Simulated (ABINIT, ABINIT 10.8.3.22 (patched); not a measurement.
# MgS (F-43m): making up for missing bands

Wanted: gap and time of MgS (F-43m) with truncated and completed band sums.

Calculated with ABINIT 10.8.3.22 (patched build); LDA and many-body steps on it, plane waves.

## Step 1: The starting structure

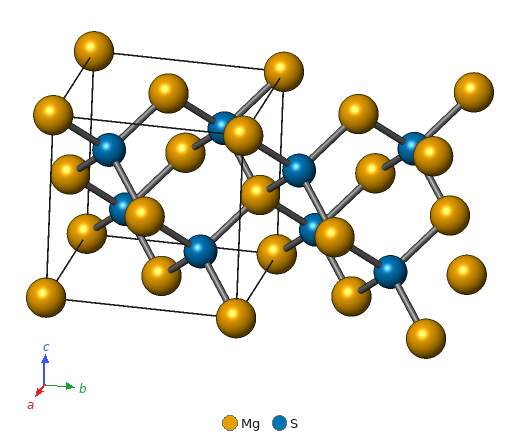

The cell as given, slightly off an axis (magnesium orange, sulfur blue). 1×2×1 cells are drawn. This picture shows the conventional cell, with its axes. Bonds to atoms that aren't drawn are left out. Some periodic images of atoms are drawn too.

The cell and positions are those that the Materials Project relaxed with its own functionals (PBE, PBE+U or r2SCAN), kept fixed. This is not the form that MgS usually takes at ambient conditions.

## Step 2: Empty states on the mesh, 4×4×4 mesh, 46 bands

This step: ABINIT 10.8.3.22 (patched build); DFT, LDA, plane waves, norm-conserving pseudopotentials.

The sums over transitions need many empty states on a uniform mesh; this step solves for them.

File run.abi:

```
acell 3*1.0 Angstrom
rprim 
  -0.000000000000 2.833120046800 2.833120046800
  2.833120046800 -0.000000000000 2.833120046800
  2.833120046800 2.833120046800 -0.000000000000
ntypat 2
znucl 12 16
natom 2
typat 1 2
xred 
  0.000000000000 0.000000000000 0.000000000000
  0.750000000000 0.750000000000 0.750000000000
pp_dirpath "pseudos"
pseudos "Mg.upf, S.upf"
ecut 38
ngkpt 4 4 4
nshiftk 1
shiftk 0 0 0
kptopt 1
chksymbreak 0
iscf -2
irdden 1
istwfk *1
nband 46
nbdbuf 4
tolwfr 1e-09
nstep 60
prtvol 0
indata_prefix "in"
outdata_prefix "out"
tmpdata_prefix "tmp"
```

The run is started by

```sh
$ abinit run.abi > log
```

Numbers of over 12 decimals in the logs are rounded to 6 here.

The program printed:

```text
.Version 10.8.3.22 of ABINIT. v10.8.2 released Aug 2026.

 Symmetries : space group F-4 3 m (#216); Bravais cF (face-center cubic)
[... echo of the input left out ...]
== DATASET  1 ==================================================================
-   mpi_nproc: 1, omp_nthreads: -1 (-1 if OMP is not activated)

--- !DatasetInfo
iteration_state: {dtset: 1, }
dimensions: {natom: 2, nkpt: 8, mband: 46, nsppol: 1, nspinor: 1, nspden: 1, mpw: 3479, }
cutoff_energies: {ecut:  38.0, pawecutdg:  -1.0, }
[...]
0.97936    0.98531    0.98531    1.18207    1.18207    1.18207    1.35895    1.35895
   1.35895    1.40639    1.41816    1.41816    1.55787    1.55787    1.55787    1.60610
   1.60610    1.66536    1.66536    1.66536    1.67731    1.71250
 prteigrs : prtvol=0 or 1, do not print more k-points.

== END DATASET(S) ==============================================================
================================================================================

 -outvars: echo values of variables after computation  --------
            nband          46
             nkpt           8
          spgroup         216
 [... the other variables as echoed above ...]

 Calculation completed.
```

The job ended after 19 s (1 MPI rank of Arm Neoverse V2, shared host; peak memory 0.08 GiB).

Numbers from this step:

```
gap                                                           : 3.165 eV
k of the valence top                                          : 0, 0, 0
k of the conduction bottom                                    : 0, 0, 0
least direct gap                                              : 3.165 eV
k points computed                                             : 8
lowest point of the top converged band, above the valence top : 41.46 eV
```

On this mesh the gap is 3.165 eV.

The density comes from a self-consistent run that is not shown.

## Step 3: Screening, 4×4×4 mesh, 42 bands, screening to 122.5 eV

The RPA dielectric matrix is built and inverted for each q.

This step: RPA screening on LDA, plane waves, norm-conserving pseudopotentials.

Changes to run.abi since step 2:

```diff
@@ -20,10 +20,11 @@
 chksymbreak 0
-iscf -2
-irdden 1
 istwfk *1
-nband 46
-nbdbuf 4
-tolwfr 1e-09
-nstep 60
-prtvol 0
+occopt 1
+irdwfk 1
+optdriver 3
+nband 42
+ecuteps 4.5
+inclvkb 2
+awtr 1
+symchi 1
 indata_prefix "in"
```

The run is started by

```sh
$ abinit run.abi > log
```

The program printed:

```text
.Version 10.8.3.22 of ABINIT. v10.8.2 released Aug 2026.

 Symmetries : space group F-4 3 m (#216); Bravais cF (face-center cubic)
[... echo of the input left out ...]
== DATASET  1 ==================================================================
-   mpi_nproc: 1, omp_nthreads: -1 (-1 if OMP is not activated)

--- !DatasetInfo
iteration_state: {dtset: 1, }
dimensions: {natom: 2, nkpt: 8, mband: 42, nsppol: 1, nspinor: 1, nspden: 1, mpw: 3479, }
cutoff_energies: {ecut:  38.0, pawecutdg:  -1.0, }
electrons: {nelect:   1.60000000E+01, charge:   0.00000000E+00, occopt:   1.00000000E+00, tsmear:   1.00000000E-02, }

 SCREENING: Calculation of the susceptibility and dielectric matrices

 Based on a program developped by R.W. Godby, V. Olevano, G. Onida, and L. Reining.
 Incorporated in ABINIT by V. Olevano, G.-M. Rignanese, and M. Torrent.
.Using double precision arithmetic ; gwpc =  8

[... cell and pseudopotentials left out ...]
--------------------------------------------------------------------------------

 ==== K-mesh for the wavefunctions ====
 Number of points in the irreducible wedge :     8
[... list of points left out ...]
 Together with 24 symmetry operations and time-reversal symmetry
 yields    64 points in the full Brillouin Zone.

 ==== Q-mesh for the screening function ====
 Number of points in the irreducible wedge :     8
[... list of points left out ...]
 Together with 24 symmetry operations and time-reversal symmetry
 yields    64 points in the full Brillouin Zone.

 setmesh: FFT mesh size selected  =    27x   27x   27
          total number of points  =        19683

 vcoul_init : cutoff-mode = AUXILIARY_FUNCTION
 q-points for optical limit:   1
     1)      0.000010    0.000020    0.000030

- screening: taking advantage of time-reversal symmetry
- Maximum band index for partially occupied states nbvw = 8
- Remaining bands to be divided among processors   nbcw = 34
- Number of bands treated by each node ~34

 Number of electrons calculated from density =   16.0000; Expected =   16.0000
 average of density, n =  0.052131
 r_s =    1.6606
 omega_plasma =   22.0244 [eV]

 calculating chi0 at frequencies [eV] :
  1    0.000000E+00    0.000000E+00
  2    0.000000E+00    2.202444E+01

--------------------------------------------------------------------------------
  q-point number  1        q = ( 0.000000, 0.000000, 0.000000) [r.l.u.]
--------------------------------------------------------------------------------
[... chi0 elements left out ...]
 For q-point:  0.000010 0.000020 0.000030
  dielectric constant =   4.3681
  dielectric constant without local fields =   5.1463

  Average fulfillment of the sum rule on Im[epsilon] for q-point    1 :     40.27  [%]
[... wings left out ...]
  q-point number  2        q = ( 0.250000, 0.000000, 0.000000) [r.l.u.]
--------------------------------------------------------------------------------
[... chi0 elements left out ...]
  Average fulfillment of the sum rule on Im[epsilon] for q-point    2 :     51.38  [%]

 [... 6 further q-points ...]
```

Run time: 13 s. Hardware: 1 MPI rank; peak memory 0.19 GiB.

This step gave:

| Property | Result |
| --- | --- |
| ε∞ with local fields, on this mesh, along the program's q direction | 4.368 |
| the same without local fields | 5.146 |
| plasma frequency | 22.02 eV |
| plane waves in the screening matrix | 137 |

Local fields lower ε∞ by 15 %. On a Γ-centred mesh this coarse the value itself is usually too large, while a short band sum pulls it down.

## Step 4: 42 bands

The self-energy is evaluated for the states that the input lists, and the levels follow from it, in one-shot runs by the linearised quasiparticle equation.

This step: G0W0 on LDA, plane waves, norm-conserving pseudopotentials.

Changes to run.abi since step 3:

```diff
@@ -23,8 +23,15 @@
 irdwfk 1
-optdriver 3
+optdriver 4
 nband 42
+gwcalctyp 0
+ecutsigx 38
+symsigma 1
+nkptgw 1
+kptgw 
+  0.0000000000 0.0000000000 0.0000000000
+bdgw 
+  6 12
 ecuteps 4.5
-inclvkb 2
-awtr 1
-symchi 1
+irdscr 1
+ppmodel 1
 indata_prefix "in"
```

The run is started by

```sh
$ abinit run.abi > log
```

The program printed:

```text
.Version 10.8.3.22 of ABINIT. v10.8.2 released Aug 2026.

 Symmetries : space group F-4 3 m (#216); Bravais cF (face-center cubic)
[... echo of the input left out ...]
== DATASET  1 ==================================================================
-   mpi_nproc: 1, omp_nthreads: -1 (-1 if OMP is not activated)

--- !DatasetInfo
iteration_state: {dtset: 1, }
dimensions: {natom: 2, nkpt: 8, mband: 42, nsppol: 1, nspinor: 1, nspden: 1, mpw: 3479, }
cutoff_energies: {ecut:  38.0, pawecutdg:  -1.0, }
electrons: {nelect:   1.60000000E+01, charge:   0.00000000E+00, occopt:   1.00000000E+00, tsmear:   1.00000000E-02, }

 SIGMA: Calculation of the GW corrections

 Based on a program developped by R.W. Godby, V. Olevano, G. Onida, and L. Reining.
 Incorporated in ABINIT by V. Olevano, G.-M. Rignanese, and M. Torrent.
.Using double precision arithmetic ; gwpc =  8

[... cell and pseudopotentials left out ...]
--------------------------------------------------------------------------------

 ==== K-mesh for the wavefunctions ====
 Number of points in the irreducible wedge :     8
[... list of points left out ...]
 Together with 24 symmetry operations and time-reversal symmetry
 yields    64 points in the full Brillouin Zone.

 ==== Q-mesh for screening function ====
 Number of points in the irreducible wedge :     8
[... list of points left out ...]
 Together with 24 symmetry operations and time-reversal symmetry
 yields    64 points in the full Brillouin Zone.

 vcoul_init : cutoff-mode = AUXILIARY_FUNCTION
 q-points for optical limit:   1
     1)      0.000010    0.000020    0.000030
 setmesh: FFT mesh size selected  =    45x   45x   45
          total number of points  =        91125

 Number of electrons calculated from density =   16.0000; Expected =   16.0000
 average of density, n =  0.052131
 r_s =    1.6606
 omega_plasma =   22.0244 [eV]

 === KS Band Gaps ===
  >>>> For spin  1
   Minimum direct gap =   3.1654 [eV], located at k-point      :   0.0000  0.0000  0.0000
   Fundamental gap    =   3.1654 [eV], Top of valence bands at :   0.0000  0.0000  0.0000
                                       Bottom of conduction at :   0.0000  0.0000  0.0000
 SIGMA fundamental parameters:
 PLASMON POLE MODEL  1
 number of plane-waves for SigmaX                 3479
 number of plane-waves for SigmaC and W            137
 number of plane-waves for wavefunctions          3479
 number of bands                                    42
 number of independent spin polarizations            1
 number of spinorial components                      1
 number of k-points in IBZ                           8
 number of q-points in IBZ                           8
 number of symmetry operations                      24
 number of k-points in BZ                           64
 number of q-points in BZ                           64
 number of frequencies for dSigma/dE                 9
 frequency step for dSigma/dE [eV]                0.25
 number of omega for Sigma on real axis              0
 max omega for Sigma on real axis  [eV]           0.00
 zcut for avoiding poles [eV]                     0.10

 EPSILON^-1 parameters (SCR file):
 dimension of the eps^-1 matrix on file            137
 dimension of the eps^-1 matrix used               137
 number of plane-waves for wavefunctions          3479
 number of bands                                    42
 number of q-points in IBZ                           8
 number of frequencies                               2
 number of real frequencies                          1
 number of imag frequencies                          1

 matrix elements of self-energy operator (all in [eV])

 Perturbative Calculation

--- !SelfEnergy_ee
iteration_state: {dtset: 1, }
kpoint     : [   0.000,    0.000,    0.000, ]
spin       : 1
KS_gap     :    3.165
QP_gap     :    4.932
Delta_QP_KS:    1.767
data: !SigmaeeData |
     Band     E0 <VxcDFT>   SigX SigC(E0)      Z dSigC/dE  Sig(E)    E-E0       E
        6   1.305 -12.870 -16.221   2.211   0.779  -0.283 -13.759  -0.889   0.416
        7   1.305 -12.870 -16.221   2.211   0.779  -0.283 -13.759  -0.889   0.416
        8   1.305 -12.870 -16.221   2.211   0.779  -0.283 -13.759  -0.889   0.416
        9   4.470  -9.360  -5.069  -3.216   0.817  -0.224  -8.481   0.878   5.348
       10   9.041 -10.175  -4.841  -3.623   0.809  -0.236  -8.791   1.383  10.425
       11   9.041 -10.175  -4.841  -3.623   0.809  -0.236  -8.791   1.383  10.425
       12   9.041 -10.175  -4.841  -3.623   0.809  -0.236  -8.791   1.383  10.425

== END DATASET(S) ==============================================================
================================================================================

 -outvars: echo values of variables after computation  --------
           etotal      0.0000000000E+00
            nband          42
             nkpt           8
          spgroup         216
 [... the other variables as echoed above ...]

 Calculation completed.
```

Wall time 3.9 s (1 MPI rank); peak memory 0.22 GiB.

This step gave:

```yaml
g0w0_gap_on_the_points_computed: 4.932 eV
starting_gap_on_the_mesh: 3.165 eV
k_of_the_valence_top: 0, 0, 0
k_of_the_conduction_bottom: 0, 0, 0
z_at_the_valence_top: 0.779
z_at_the_conduction_bottom: 0.817
least_direct_g0w0_gap_on_the_computed_points: 4.932 eV
```

The gap on the mesh goes from 3.17 eV to 4.93 eV, a correction of +1.77 eV.

## Step 5: Screening, 4×4×4 mesh, 16 bands, screening to 122.5 eV

This step: RPA screening on LDA, plane waves, norm-conserving pseudopotentials.

Changes to run.abi since step 4:

```diff
@@ -23,15 +23,8 @@
 irdwfk 1
-optdriver 4
-nband 42
-gwcalctyp 0
-ecutsigx 38
-symsigma 1
-nkptgw 1
-kptgw 
-  0.0000000000 0.0000000000 0.0000000000
-bdgw 
-  6 12
+optdriver 3
+nband 16
 ecuteps 4.5
-irdscr 1
-ppmodel 1
+inclvkb 2
+awtr 1
+symchi 1
 indata_prefix "in"
```

The run is started by

```sh
$ abinit run.abi > log
```

The program printed:

```text
.Version 10.8.3.22 of ABINIT. v10.8.2 released Aug 2026.

 Symmetries : space group F-4 3 m (#216); Bravais cF (face-center cubic)
[... echo of the input left out ...]
== DATASET  1 ==================================================================
-   mpi_nproc: 1, omp_nthreads: -1 (-1 if OMP is not activated)

--- !DatasetInfo
iteration_state: {dtset: 1, }
dimensions: {natom: 2, nkpt: 8, mband: 16, nsppol: 1, nspinor: 1, nspden: 1, mpw: 3479, }
cutoff_energies: {ecut:  38.0, pawecutdg:  -1.0, }
electrons: {nelect:   1.60000000E+01, charge:   0.00000000E+00, occopt:   1.00000000E+00, tsmear:   1.00000000E-02, }

 SCREENING: Calculation of the susceptibility and dielectric matrices

 Based on a program developped by R.W. Godby, V. Olevano, G. Onida, and L. Reining.
 Incorporated in ABINIT by V. Olevano, G.-M. Rignanese, and M. Torrent.
.Using double precision arithmetic ; gwpc =  8

[... cell and pseudopotentials left out ...]
--------------------------------------------------------------------------------

 ==== K-mesh for the wavefunctions ====
 Number of points in the irreducible wedge :     8
[... list of points left out ...]
 Together with 24 symmetry operations and time-reversal symmetry
 yields    64 points in the full Brillouin Zone.

 ==== Q-mesh for the screening function ====
 Number of points in the irreducible wedge :     8
[... list of points left out ...]
 Together with 24 symmetry operations and time-reversal symmetry
 yields    64 points in the full Brillouin Zone.

 setmesh: FFT mesh size selected  =    27x   27x   27
          total number of points  =        19683

 vcoul_init : cutoff-mode = AUXILIARY_FUNCTION
 q-points for optical limit:   1
     1)      0.000010    0.000020    0.000030

- screening: taking advantage of time-reversal symmetry
- Maximum band index for partially occupied states nbvw = 8
- Remaining bands to be divided among processors   nbcw = 8
- Number of bands treated by each node ~8

 Number of electrons calculated from density =   16.0000; Expected =   16.0000
 average of density, n =  0.052131
 r_s =    1.6606
 omega_plasma =   22.0244 [eV]

 calculating chi0 at frequencies [eV] :
  1    0.000000E+00    0.000000E+00
  2    0.000000E+00    2.202444E+01

--------------------------------------------------------------------------------
  q-point number  1        q = ( 0.000000, 0.000000, 0.000000) [r.l.u.]
--------------------------------------------------------------------------------
[... chi0 elements left out ...]
 For q-point:  0.000010 0.000020 0.000030
  dielectric constant =   4.3243
  dielectric constant without local fields =   5.1049

  Average fulfillment of the sum rule on Im[epsilon] for q-point    1 :     12.62  [%]
[... wings left out ...]
  q-point number  2        q = ( 0.250000, 0.000000, 0.000000) [r.l.u.]
--------------------------------------------------------------------------------
[... chi0 elements left out ...]
  Average fulfillment of the sum rule on Im[epsilon] for q-point    2 :     34.61  [%]

 [... 6 further q-points ...]
```

Run time: 4.4 s. Hardware: 1 MPI rank; peak memory 0.16 GiB.

This step gave:

```
ε∞ with local fields, on this mesh, along the program's q direction : 4.324
the same without local fields                                       : 5.105
plasma frequency                                                    : 22.02 eV
plane waves in the screening matrix                                 : 137
```

(Continued in part 2 of 2.)

[Paths, hosts, dates, memory and timing lines, banners, echoed tables and standing remarks are left out of the program output.]

[Logs are printed without paths, hosts, clocks, repeated set-up lines and the standing remarks that a program may print on its own settings, such as how far it seeks lower states.]

[Runs of the session that timed out or met a known fault of the program may be left out.]

[Hosts, paths, dates, database ids (printed as entryN), source tags and the programs' standing remarks are cut or masked in the printed files.]

[G0W0 gaps are taken among the corrected bands and points alone; a level outside them can change the order at an edge.]

[Where the unnamed code stands beside ABINIT at settings called matched, ABINIT's density can come from a denser mesh and the files from another edition; pairs whose starting gaps differed by over 0.03 eV were left out, so agreement reads better than it is.]
